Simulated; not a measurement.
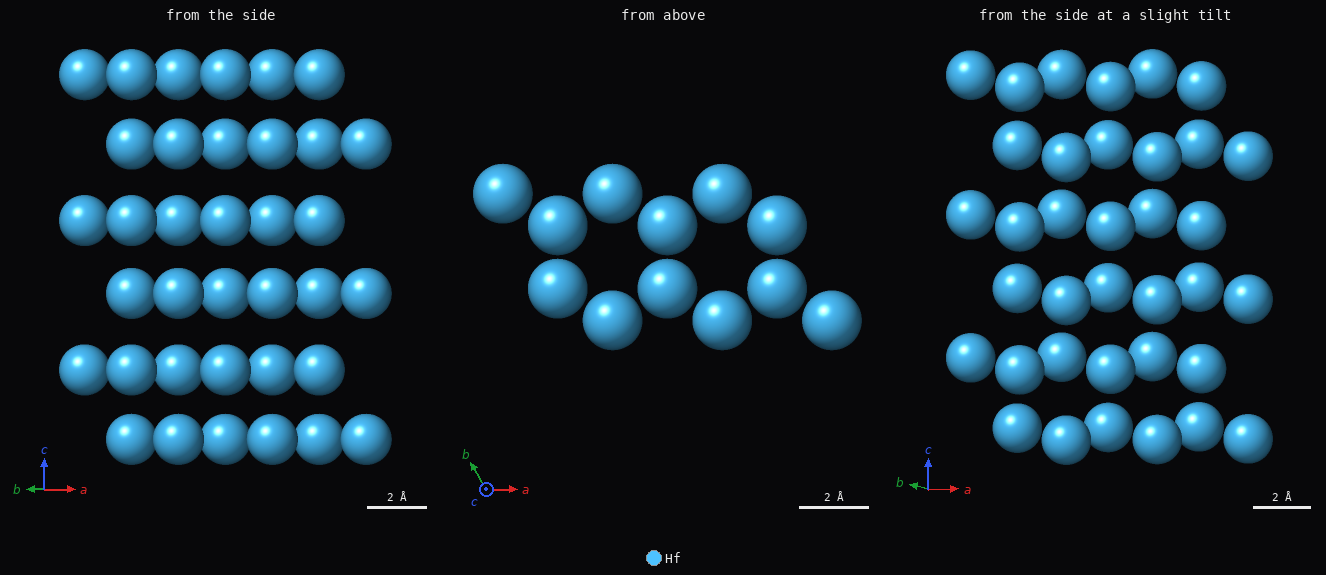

A spheres-only picture of a periodic slab, seen from the side, from above and from the side at a slight tilt. The surface normal points up in side views; the vacuum is left out. 3×2 cells are drawn in the plane, with atoms at the edges repeated.

The cell holds 6 Hf. The slab was cut from bulk Hf (P6_3/mmc).

> How far does the slab extend along the normal?

About 12 Å from the lowest to the highest atom.

> Count the planes and say what each contains, starting at the top.

Six planes: Hf / Hf / Hf / Hf / Hf / Hf.

> Along which plane was the crystal cut?

(0 0 1).

Computational set-up: DFT PBE, scalar-relativistic, plane waves, PAW, a cutoff energy of 420 eV, a 12×12×1 grid in reciprocal space, Gaussian smearing of 0.1 eV, no spin polarisation.

> State the work functions.

4.34 eV on both faces.

The initial geometry was a structure based on an entry of the Materials Project, from which, or from its relaxed cell, a slab was cut. The atoms were relaxed in a fixed cell with DFT PBE, scalar-relativistic, plane waves, PAW.

Timing: the PBE relaxation behind this (6 atoms in its input) needed 72 s of wall time on 4 threads of Arm Neoverse V2, with a peak memory of 0.96 GiB. Launch command: `dft run input.yaml --threads 4 --pin off --max-ram 8192MiB --backend cpu --events-out ev --progress --plain --runs-dir out`. The host was shared, so the time is rough. The program was a development build.
